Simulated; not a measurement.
## Optical response of a layer of TiSeS (model structure)

Wanted: the polarisability per area and the absorbance of a TiSeS (model structure) sheet. The structure is a model built here, which may or may not match a known phase.

Calculated with an electronic-structure code; DFT, PBE, plane-wave PAW, default files, scalar-relativistic, independent-particle optical response without local fields.

### Step 1. The starting structure

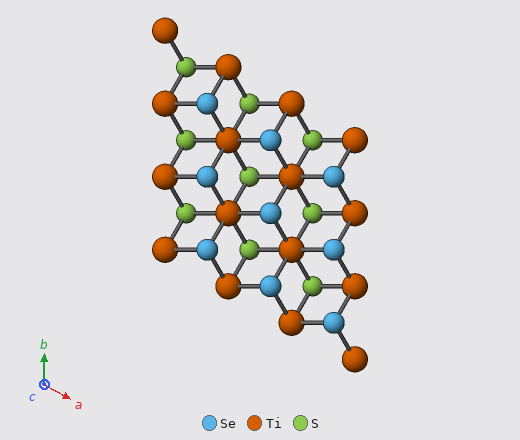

Start, viewed from above; selenium blue, titanium orange, sulfur green. 3×3×1 cells are drawn. Some periodic images of atoms are drawn too.

The cell holds 3 atoms: 1 Se, 1 Ti and 1 S. Cell: a = 3.551 Å, b = 3.551 Å, c = 29.611 Å, α = 90.0°, β = 90.0°, γ = 120.0°. The S of the upper face replaced by Se in a single layer of TiS2. Vacuum lies along c. The height across the vacuum is the one that the program set for its solve, not the one typed.

### Step 2. Relaxation

The structure was built or cut out here, so it is relaxed before any spectrum is computed.

This step: DFT, PBE, plane-wave PAW, default files, scalar-relativistic, relaxation.

File input.yaml:

```yaml
crystal:
  lattice:
    - [3.55073497, 0.0, 0.0]
    - [-1.77536749, 3.07502668, 0.0]
    - [0.0, 0.0, 18.80316428]
  atoms:
    - { symbol: Se, position: [0.66666667, 0.33333333, 0.57725939] }
    - { symbol: Ti, position: [0.0, 0.0, 0.50009571] }
    - { symbol: S, position: [0.33333333, 0.66666667, 0.42274061] }
  periodic: [true, true, false]
kpoints:
  mp_grid: { grid: [9, 9, 1] }
scf:
  occupations: { method: fermi_dirac, width: 0.05 }
hamiltonian:
  xc: pbe
  pseudopotentials: { kind: paw }
output:
  forces: true
  stress: true
relax:
  f_tol: 0.02
  max_steps: 50
  cell: {}
```

Command:

```console
dft run input.yaml --threads 4 --pin off --max-ram 8192MiB --backend cpu --events-out ev --progress --plain --runs-dir out
```

Numbers of over 12 decimals in the logs are rounded to 6 here.

Log:

```text
Warning: crystal.periodic: the lattice vector that does not repeat stood 0.000° off the slab's normal, 18.803 Å along it as the deck builds it. The run solves the slab on a vector along the normal, 29.611 Å long, with every atom where it was (on the deck's vector they left 15.90 Å outside them, and the widest stretch free of ions among them is 1.45 Å). A fractional position that the run reports is one of the run's ce [...]
crystal.periodic: the lattice vector that does not repeat stood 0.000° off the slab's normal, 18.803 Å along it as the deck builds it. The run solves the slab on a vector along the normal, 29.611 Å long, with every atom where it was (on the deck's vector they left 15.90 Å outside them, and the widest stretch free of ions among them is 1.45 Å). A fractional position that the run reports is one of the run's cell, which [...]
Engine: dft, aarch64-unknown-linux-gnu
Pseudopotentials: kind: paw
Pseudopotential: Se, paw, valence charge 16, recommended cutoff 420 eV (normal), Se.paw
Pseudopotential: Ti, paw, valence charge 12, recommended cutoff 420 eV (normal), Ti.paw
Pseudopotential: S, paw, valence charge 6, recommended cutoff 420 eV (normal), S.paw
Functional definition: PBE
  parameter kappa = 0.804
  parameter beta = 0.066725
  exchange = pbe_x(kappa = kappa, mu = beta*pi^2/3)
  correlation = pbe_c(beta = beta)
Crystal: 3 atoms, lattice volume = 323.310 Å³
Basis set: ecut = 420 eV, 6273 PW (Γ), exchange–correlation on 48×48×400 points (8 copies of the dense FFT grid, shifted against one another)
Bands: 21, of which v1, the nominal top of the filled ones, is band 17 counted from 1 (16 counted from 0)
Symmetry: 6 space group operations
Space group: P3m1 (ITA 156), of the structure as read, at distance tolerance 6.9e-5 Å
k-points: 12 of 81 (time reversal used)
Non-local potential: Se, projectors of the file, l = 0: 2, l = 1: 2, l = 2: 3, l = 3: 1
Non-local potential: Ti, projectors of the file, l = 0: 3, l = 1: 2, l = 2: 3, l = 3: 1
Non-local potential: S, projectors of the file, l = 0: 2, l = 1: 2, l = 2: 2
PAW form: soft (Blöchl's): semilocal exchange-correlation on the pseudo side does not see the compensation charge
PAW one-centre angular grid: Se, 590 points (default); XC on 64 Gauss nodes
PAW one-centre angular grid: Ti, 590 points (default); XC on 64 Gauss nodes
PAW one-centre angular grid: S, 110 points (default); XC on 64 Gauss nodes
Initial density: superposition of atomic densities (neutral atoms: chi_scale 0, normalization atom), corrected by the library's trained network
Initial wavefunctions: pseudopotential atomic-orbital guess
Functional: x = pbe(κ = 0.804, μ = 0.219515), c = pbe(β = 0.066725)
SCF iter   1: F=—  HF=-8874.308804 eV  |F-HF|=—  |Δ(HF+E_count)|=         —  Δρ=1.43e-3  dr2=4.28e-2  ethr=1.77e-3  ⟨swp⟩=11.3  Hψ=1679  notcnv=0
preconditioner: auto → LDOS  [insulator: Δε(μ)=0.558 eV  Ē_g=6.632 eV  σ=0.050 eV  W_gap=0.62  n_scr=16 (ndim 8)  ℏωp=8.3 eV  f_vac=0.775  D(μ)=0.75/eV (n_scr^D=6)  ε∞_Penn≈2.6  β→1.0]
SCF iter   2: F=—  HF=-8874.313202 eV  |F-HF|=—  |Δ(HF+E_count)|=   4.40e-3  Δρ=1.95e-3  dr2=8.13e-2  ethr=1.26e-4  ⟨swp⟩=3.3  Hψ=579  notcnv=0
SCF iter   3: F=—  HF=-8874.306172 eV  |F-HF|=—  |Δ(HF+E_count)|=   7.03e-3  Δρ=5.43e-4  dr2=2.69e-3  ethr=1.26e-4  ⟨swp⟩=2.4  Hψ=377  notcnv=0
SCF iter   4: F=—  HF=-8874.305720 eV  |F-HF|=—  |Δ(HF+E_count)|=   4.52e-4  Δρ=1.32e-4  dr2=1.51e-4  ethr=7.91e-6  ⟨swp⟩=3.0  Hψ=413  notcnv=0
SCF iter   5: F=—  HF=-8874.305720 eV  |F-HF|=—  |Δ(HF+E_count)|=   1.33e-7  Δρ=3.18e-5  dr2=6.17e-6  ethr=4.44e-7  ⟨swp⟩=2.8  Hψ=414  notcnv=0
SCF iter   6: F=—  HF=-8874.305664 eV  |F-HF|=—  |Δ(HF+E_count)|=   5.56e-5  Δρ=1.14e-5  dr2=9.31e-7  ethr=1.81e-8  ⟨swp⟩=3.4  Hψ=487  notcnv=0
SCF iter   7: F=—  HF=-8874.305664 eV  |F-HF|=—  |Δ(HF+E_count)|=   2.49e-7  Δρ=5.20e-6  dr2=1.73e-7  ethr=2.74e-9  ⟨swp⟩=2.8  Hψ=391  notcnv=0
SCF iter   8: F=-8874.305664 eV  HF=-8874.305664 eV  |F-HF|=8.44e-9  |Δ(HF+E_count)|=   1.23e-7  Δρ=1.43e-6  dr2=2.28e-8  ethr=2.94e-10  ⟨swp⟩=6.0  Hψ=998  notcnv=0
SCF 1 converged in 8 iterations: F = -8874.305664 eV  dr2 = 2.28e-8
  greatest PAW one-centre occupation: 1.000 electrons in one spin orbital (limit 2), on the Se atom at site 0 (counted from 0), in its partial waves of l = 2
relax step   1: F+E_penalty+E_count = -8874.30566447 eV  Δ(F+E_penalty+E_count) = +0.000e0 eV  max|allowed force component| = 1.783e0 eV/Å  Δτ_max = 0.0000 Å  P = -1.431 N/m  Ω = 323.310 Å³  fix = [c, alpha, beta]  reactions: c -0.000 N/m  (8 SCF iters, dr2 threshold 1.00e-7 eV, accepted)
Crystal: 3 atoms, lattice volume = 312.631 Å³
Basis set: ecut = 420 eV, 6105 PW (Γ), exchange–correlation on 48×48×400 points (8 copies of the dense FFT grid, shifted against one another)
Initial density: handed on by an earlier stage of this run
Initial wavefunctions: those handed on with the density
iter 1 solved again at ethr=2.58e-4 eV; its pass at ethr=3.10e-3 eV (dr2=8.78e-2 eV) is discarded
SCF iter   1: F=—  HF=-8874.471549 eV  |F-HF|=—  |Δ(HF+E_count)|=         —  Δρ=4.12e-3  dr2=8.81e-2  ethr=2.58e-4  ⟨swp⟩=1.9  Hψ=2040  notcnv=0
preconditioner: auto → LDOS  [insulator: Δε(μ)=0.383 eV  Ē_g=6.719 eV  σ=0.050 eV  W_gap=0.70  n_scr=16 (ndim 8)  ℏωp=8.4 eV  f_vac=0.770  D(μ)=0.73/eV (n_scr^D=6)  ε∞_Penn≈2.6  β→1.0]
SCF iter   2: F=—  HF=-8874.480088 eV  |F-HF|=—  |Δ(HF+E_count)|=   8.54e-3  Δρ=2.39e-3  dr2=1.74e-1  ethr=2.58e-4  ⟨swp⟩=3.4  Hψ=490  notcnv=0
SCF iter   3: F=—  HF=-8874.467856 eV  |F-HF|=—  |Δ(HF+E_count)|=   1.22e-2  Δρ=1.86e-3  dr2=5.55e-2  ethr=2.58e-4  ⟨swp⟩=3.2  Hψ=428  notcnv=0
SCF iter   4: F=—  HF=-8874.462942 eV  |F-HF|=—  |Δ(HF+E_count)|=   4.91e-3  Δρ=3.32e-4  dr2=1.16e-3  ethr=1.63e-4  ⟨swp⟩=2.2  Hψ=442  notcnv=0
SCF iter   5: F=—  HF=-8874.462951 eV  |F-HF|=—  |Δ(HF+E_count)|=   8.44e-6  Δρ=9.76e-5  dr2=3.85e-5  ethr=3.41e-6  ⟨swp⟩=2.6  Hψ=371  notcnv=0
SCF iter   6: F=—  HF=-8874.462930 eV  |F-HF|=—  |Δ(HF+E_count)|=   2.06e-5  Δρ=3.22e-5  dr2=8.55e-6  ethr=1.13e-7  ⟨swp⟩=3.0  Hψ=479  notcnv=0
SCF iter   7: F=—  HF=-8874.462932 eV  |F-HF|=—  |Δ(HF+E_count)|=   1.41e-6  Δρ=8.99e-6  dr2=3.03e-7  ethr=2.51e-8  ⟨swp⟩=2.8  Hψ=367  notcnv=0
SCF iter   8: F=-8874.462932 eV  HF=-8874.462932 eV  |F-HF|=1.23e-7  |Δ(HF+E_count)|=   5.10e-7  Δρ=2.61e-6  dr2=1.55e-8  ethr=8.82e-10  ⟨swp⟩=6.2  Hψ=1047  notcnv=0
SCF 2 converged in 8 iterations: F = -8874.462932 eV  dr2 = 1.55e-8
relax step   2: F+E_penalty+E_count = -8874.46293222 eV  Δ(F+E_penalty+E_count) = -1.573e-1 eV  max|allowed force component| = 2.970e-1 eV/Å  Δτ_max = 0.0888 Å  P = -0.910 N/m  Ω = 312.631 Å³  energy of the carried Pulay correction = +1.310e-4 eV  fix = [c, alpha, beta]  reactions: c -0.000 N/m  (8 SCF iters, dr2 threshold 3.00e-7 eV, accepted)
Crystal: 3 atoms, lattice volume = 309.985 Å³
Basis set: ecut = 420 eV, 6045 PW (Γ), exchange–correlation on 48×48×400 points (8 copies of the dense FFT grid, shifted against one another)
iter 1 solved again at ethr=9.12e-5 eV; its pass at ethr=3.10e-3 eV (dr2=3.10e-2 eV) is discarded
SCF iter   1: F=—  HF=-8874.469697 eV  |F-HF|=—  |Δ(HF+E_count)|=         —  Δρ=1.96e-3  dr2=3.13e-2  ethr=9.12e-5  ⟨swp⟩=2.0  Hψ=1602  notcnv=0
preconditioner: auto → LDOS  [insulator: Δε(μ)=0.400 eV  Ē_g=6.821 eV  σ=0.050 eV  W_gap=0.71  n_scr=16 (ndim 8)  ℏωp=8.4 eV  f_vac=0.774  D(μ)=0.74/eV (n_scr^D=6)  ε∞_Penn≈2.5  β→1.0]
SCF iter   2: F=—  HF=-8874.477499 eV  |F-HF|=—  |Δ(HF+E_count)|=   7.80e-3  Δρ=3.54e-3  dr2=1.13e-1  ethr=9.12e-5  ⟨swp⟩=3.2  Hψ=494  notcnv=0  recentre
SCF iter   3: F=—  HF=-8874.466554 eV  |F-HF|=—  |Δ(HF+E_count)|=   1.09e-2  Δρ=9.81e-4  dr2=1.05e-2  ethr=9.12e-5  ⟨swp⟩=2.9  Hψ=417  notcnv=0
SCF iter   4: F=—  HF=-8874.465525 eV  |F-HF|=—  |Δ(HF+E_count)|=   1.03e-3  Δρ=1.72e-4  dr2=1.35e-4  ethr=3.08e-5  ⟨swp⟩=2.8  Hψ=418  notcnv=0
SCF iter   5: F=—  HF=-8874.465510 eV  |F-HF|=—  |Δ(HF+E_count)|=   1.52e-5  Δρ=7.87e-5  dr2=7.83e-5  ethr=3.97e-7  ⟨swp⟩=3.6  Hψ=457  notcnv=0
SCF iter   6: F=—  HF=-8874.465507 eV  |F-HF|=—  |Δ(HF+E_count)|=   2.30e-6  Δρ=4.27e-5  dr2=1.90e-5  ethr=2.30e-7  ⟨swp⟩=2.2  Hψ=357  notcnv=0
SCF iter   7: F=—  HF=-8874.465507 eV  |F-HF|=—  |Δ(HF+E_count)|=   7.88e-7  Δρ=1.34e-5  dr2=2.35e-6  ethr=5.60e-8  ⟨swp⟩=2.2  Hψ=384  notcnv=0
SCF iter   8: F=-8874.465507 eV  HF=-8874.465507 eV  |F-HF|=4.42e-8  |Δ(HF+E_count)|=   2.26e-7  Δρ=2.88e-6  dr2=3.34e-8  ethr=8.82e-10  ⟨swp⟩=5.1  Hψ=1317  notcnv=0
SCF 3 converged in 8 iterations: F = -8874.465507 eV  dr2 = 3.34e-8
relax step   3: F+E_penalty+E_count = -8874.46550681 eV  Δ(F+E_penalty+E_count) = -2.575e-3 eV  max|allowed force component| = 2.699e-1 eV/Å  Δτ_max = 0.0379 Å  P = +0.370 N/m  Ω = 309.985 Å³  energy of the carried Pulay correction = +1.642e-4 eV  fix = [c, alpha, beta]  reactions: c +0.000 N/m  (8 SCF iters, dr2 threshold 3.00e-7 eV, accepted)
[...]
relax step   4: F+E_penalty+E_count = -8874.46963594 eV  Δ(F+E_penalty+E_count) = -4.129e-3 eV  max|allowed force component| = 1.925e-2 eV/Å  Δτ_max = 0.0216 Å  P = -0.061 N/m  Ω = 309.755 Å³  energy of the carried Pulay correction = +1.671e-4 eV  fix = [c, alpha, beta]  reactions: c -0.000 N/m  (8 SCF iters, dr2 threshold 3.00e-7 eV, accepted)
[...]
relax step   5: F+E_penalty+E_count = -8874.46967487 eV  Δ(F+E_penalty+E_count) = -3.893e-5 eV  max|allowed force component| = 7.240e-4 eV/Å  Δτ_max = 0.0010 Å  P = -0.005 N/m  Ω = 309.477 Å³  energy of the carried Pulay correction = +1.705e-4 eV  fix = [c, alpha, beta]  reactions: c -0.000 N/m  (6 SCF iters, dr2 threshold 5.59e-9 eV, accepted)
Initial wavefunctions: pseudopotential atomic-orbital guess (no wavefunctions were taken with the density)
iter 1 solved again at ethr=1.18e-6 eV; its pass at ethr=3.10e-3 eV (dr2=4.01e-4 eV) is discarded
SCF iter   1: F=—  HF=-8874.469495 eV  |F-HF|=—  |Δ(HF+E_count)|=         —  Δρ=1.49e-5  dr2=1.11e-7  ethr=1.18e-6  ⟨swp⟩=5.2  Hψ=2540  notcnv=0
eigensolver tolerance schedule: the retry pair's looser diagonalisation over-reported the residual by 3600.64 of it (diagonalisation noise at an unbounded share of the residual, at the tolerance the schedule requests for it); recorded, not acted on — ethr = c·dr2/N_el stays at c = 1.0e-1
preconditioner: auto → LDOS  [insulator: Δε(μ)=0.362 eV  Ē_g=6.824 eV  σ=0.050 eV  W_gap=0.70  n_scr=16 (ndim 8)  ℏωp=8.4 eV  f_vac=0.772  D(μ)=0.73/eV (n_scr^D=6)  ε∞_Penn≈2.5  β→1.0]
SCF iter   2: F=—  HF=-8874.469480 eV  |F-HF|=—  |Δ(HF+E_count)|=   1.55e-5  Δρ=4.39e-6  dr2=3.73e-7  ethr=3.27e-10  ⟨swp⟩=4.7  Hψ=787  notcnv=0
SCF iter   3: F=—  HF=-8874.469480 eV  |F-HF|=—  |Δ(HF+E_count)|=   1.63e-8  Δρ=6.79e-6  dr2=8.49e-7  ethr=3.27e-10  ⟨swp⟩=2.8  Hψ=501  notcnv=0
SCF iter   4: F=—  HF=-8874.469480 eV  |F-HF|=—  |Δ(HF+E_count)|=   5.30e-8  Δρ=1.67e-6  dr2=6.01e-8  ethr=3.27e-10  ⟨swp⟩=2.6  Hψ=360  notcnv=0
SCF iter   5: F=—  HF=-8874.469480 eV  |F-HF|=—  |Δ(HF+E_count)|=   4.17e-9  Δρ=5.01e-7  dr2=3.58e-9  ethr=1.77e-10  ⟨swp⟩=2.4  Hψ=365  notcnv=0
SCF iter   6: F=—  HF=-8874.469480 eV  |F-HF|=—  |Δ(HF+E_count)|=  3.64e-10  Δρ=1.31e-7  dr2=1.97e-10  ethr=1.05e-11  ⟨swp⟩=3.2  Hψ=551  notcnv=0
SCF iter   7: F=-8874.469480 eV  HF=-8874.469480 eV  |F-HF|=4.73e-11  |Δ(HF+E_count)|=  2.36e-10  Δρ=2.00e-8  dr2=1.60e-12  ethr=1.00e-12  ⟨swp⟩=7.8  Hψ=1589  notcnv=0
SCF 6 converged in 7 iterations: F = -8874.469480 eV  dr2 = 1.60e-12
relax step   6: F+E_penalty+E_count = -8874.46947952 eV  Δ(F+E_penalty+E_count) = +1.954e-4 eV  max|allowed force component| = 7.187e-4 eV/Å  Δτ_max = 0.0000 Å  P = -0.003 N/m  Ω = 309.477 Å³  fix = [c, alpha, beta]  reactions: c -0.000 N/m  stress off target by 3.03e-3 N/m on what of the cell is left free  SCF on the basis re-selected at this cell (its energy is not comparable with the rows above)  (7 SCF iters)
basis re-selected at this cell: Δ(F+E_penalty+E_count) = +1.954e-4 eV, ΔP = +0.002 N/m vs the last step (what re-selecting the basis moved, of the pressure what is left beyond the Pulay correction that the steps carried, after the strain that the cell walked since its last selection, with what the two solves' SCF thresholds leave and, on support functions, any second-order correction that the steps lacked; it is no m [...]
SCF converged after 7 iterations
Free energy (F): -8874.469480 eV
Harris-Foulkes:  -8874.469480 eV  (|F-HF|=4.73e-11)
Internal energy: -8874.463636 eV  (E = F + TS)
E sigma→0 (E₀):  -8874.466558 eV
Entropy (-TS):   -0.005843 eV (-1.948 meV/atom)
Fermi energy:    -5.455586 eV
--- Per-component energies (eV) ---
  E_band       = -1059.708728
  E_kinetic    = 496.626704
  E_local      = -63380.796434  (includes V_loc(G=0)·N_el)
  E_nonlocal   = -561.125251
  E_hartree    = 31324.282130
  E_xc         = -299.307307
  E_vxc        = -308.175513  (∫ρ·V_xc dr)
  E_paw        = -3557.928357  (= ΣΔE_a)
  E_vpaw       = 45.198082  (= ΣTr[D̂ρ^β])
  E_aug_tail   = -0.000483  (compensation charges beyond the density's cutoff)
  E_ewald      = 27103.785361
  E_smearing   = -0.005843  (= −TS)
  E_closure    = -0.000000  (closes the sum)
  Σ components = -8874.469480   (vs F -8874.469480, Δ=0.00e0)
--- Forces (eV/Å), atoms counted from 1 ---
  atom   1  Se    -0.00000000     0.00000000    -0.00036123
  atom   2  Ti     0.00000000    -0.00000000     0.00071911
  atom   3  S      0.00000000     0.00000000    -0.00035667
  max |Σ_I F_I| component: 1.22e-6 eV/Å
--- 2D stress c σ (N/m, compression-positive) ---
       -0.003035      -0.000000      -0.000000
       -0.000000      -0.003035       0.000000
       -0.000000       0.000000      -0.000000
  P = ½ c Tr σ = -0.0030 N/m
--- Relaxed structure (5 steps of the walk, 5 accepted, 1 SCFs on fresh bases) ---
  F+E_penalty+E_count = -8874.46947952 eV   max|allowed force component| = 7.187e-4 eV/Å   (the final SCF, on the basis selected at the relaxed cell)
  cell:  # Å, volume = 309.4772 Å³
    - [3.473948, 2.8243237771644554e-9, 0]
    - [-1.736974, 3.008528, 0]
    - [0, 0, 29.610884]
  atoms:
    - { symbol: Se, position: [0.666667, 0.333333, 0.369237] }
    - { symbol: Ti, position: [1.0141963167902406e-18, 0, 0.314279] }
    - { symbol: S, position: [0.333333, 0.666667, 0.269058] }
```

It took 11 s on 4 threads of Arm Neoverse V2, shared host; peak memory 0.59 GiB.

With the open boundary the program solves in a cell lengthened to 29.6 Å along the normal; volumes below are of that cell.

Relaxation path:

```tsv
step	energy less that of the first step (eV)	largest force component (eV/Å)	volume (Å³)
1	0.0000	1.7825	323.31
2	-0.1573	0.2970	312.63
3	-0.1598	0.2699	309.99
4	-0.1640	0.0193	309.75
5	-0.1640	0.0007	309.48
6*	-0.1638	0.0007	309.48
```

Relaxation steps marked * repeat the geometry before them on a plane-wave basis chosen anew for their cell, so energy and pressure can jump there.

The run keeps the 6 symmetry operations that it works with, so distortions that break them were not tested.

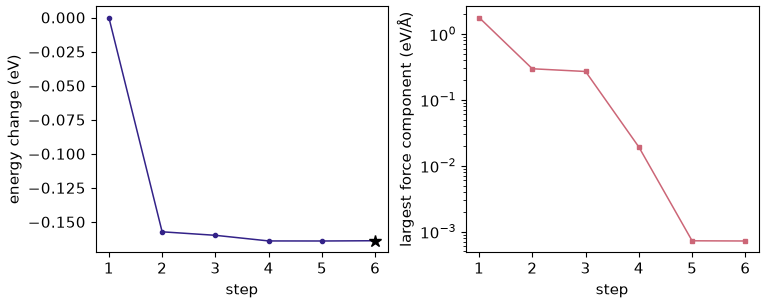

Energy and largest force along the relaxation. Stars mark steps on a basis chosen anew.

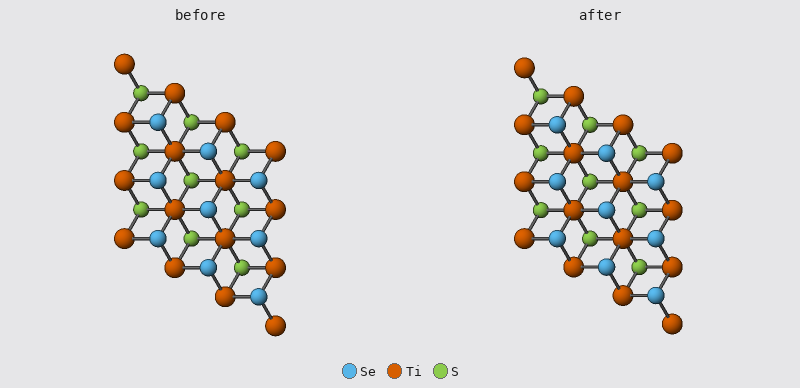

Before and after, at one scale.

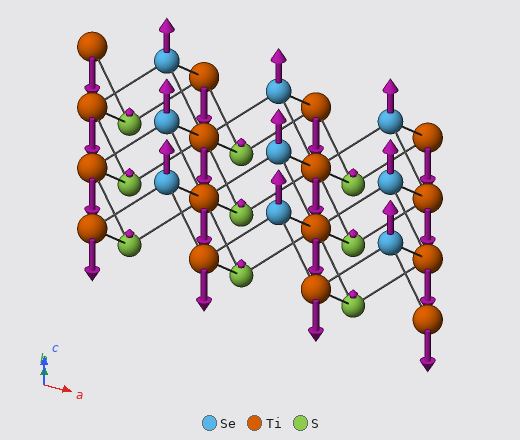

Displacements in the relaxation, exaggerated, measured against the changing cell; the longest in the cell stands for 0.10 Å. 3×3×1 cells are drawn. Some periodic images of atoms are drawn too.

```tsv
cell as run	before	after	change
a (Å)	3.551	3.474	-2.2 %
b (Å)	3.551	3.474	-2.2 %
```

The atoms that moved most (Å, along periodic axes as changes of fractional coordinates times the final cell, across vacuum about the mean position):

```tsv
atom	dx	dy	dz	length
Ti2	0.000	0.000	-0.097	0.097
Se1	0.000	0.000	0.079	0.079
S3	0.000	0.000	0.018	0.018
```

The relaxed structure:

```xyz
3
Lattice="3.4739 0.0000 0.0000 -1.7370 3.0085 0.0000 0.0000 0.0000 29.6109" Properties=species:S:1:pos:R:3
Se    1.7370    1.0028   10.9334
Ti    0.0000    0.0000    9.3061
S     0.0000    2.0057    7.9670
```

The relaxation ends with a largest force component of 7.2e-4 eV/Å.

(Continued in part 2 of 2.)

[Logs are printed without paths, hosts, clocks, repeated set-up lines and the standing remarks that a program may print on its own settings, such as how far it seeks lower states.]

[Hosts, paths, dates, database ids (printed as entryN), source tags and the programs' standing remarks are cut or masked in the printed files.]
